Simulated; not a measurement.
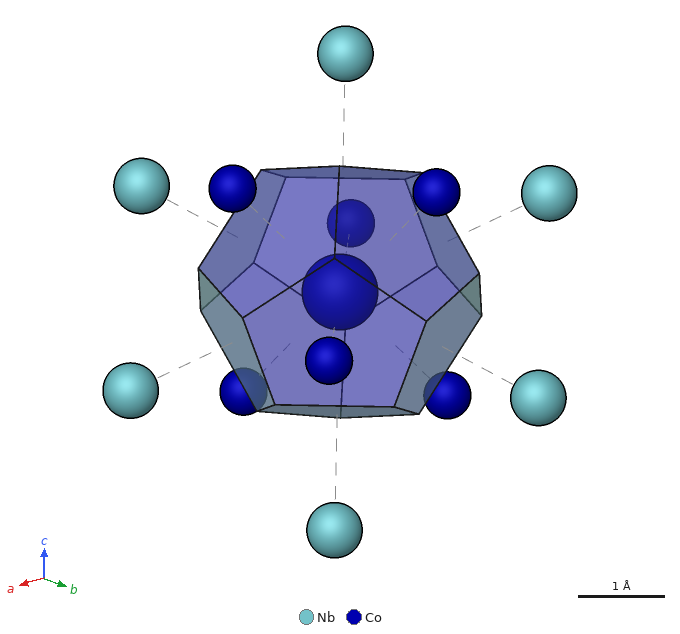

The polyhedron is the computed Voronoi (Dirichlet) cell of the central atom: each face lies in the plane that bisects the line to a neighbour. Central atom: Co (16d) in NbCo2; faces take the colour of the neighbour behind them. The structure is a calculation's input; it may be strained or unrelaxed.

NbCo2, space group Fd-3m:1 (No. 227), a = 6.774 Å, b = 6.774 Å, c = 6.774 Å, α = 90.00°, β = 90.00°, γ = 90.00°

| site | Wyckoff | x | y | z |
| --- | --- | --- | --- | --- |
| Nb | 8a | 0.5000 | 0.0000 | 0.5000 |
| Co | 16d | 0.1250 | 0.6250 | 0.1250 |

### How many faces does the cell have, and of which kinds?

12 faces, index ⟨0,0,12,0⟩: a pentagonal dodecahedron: the site is icosahedrally coordinated (Frank–Kasper Z12).

### Which neighbours share a face with the central atom?

6 Co (62 % of the solid angle) and 6 Nb (38 % of the solid angle).

### What is the volume of this Voronoi cell?

12.0 Å³, against a mean of 13.0 Å³ per atom in this structure.

Run time: the run behind this (6 atoms in its input) took 16 s of wall time on 2 threads (processor not recorded). The program was a development build.
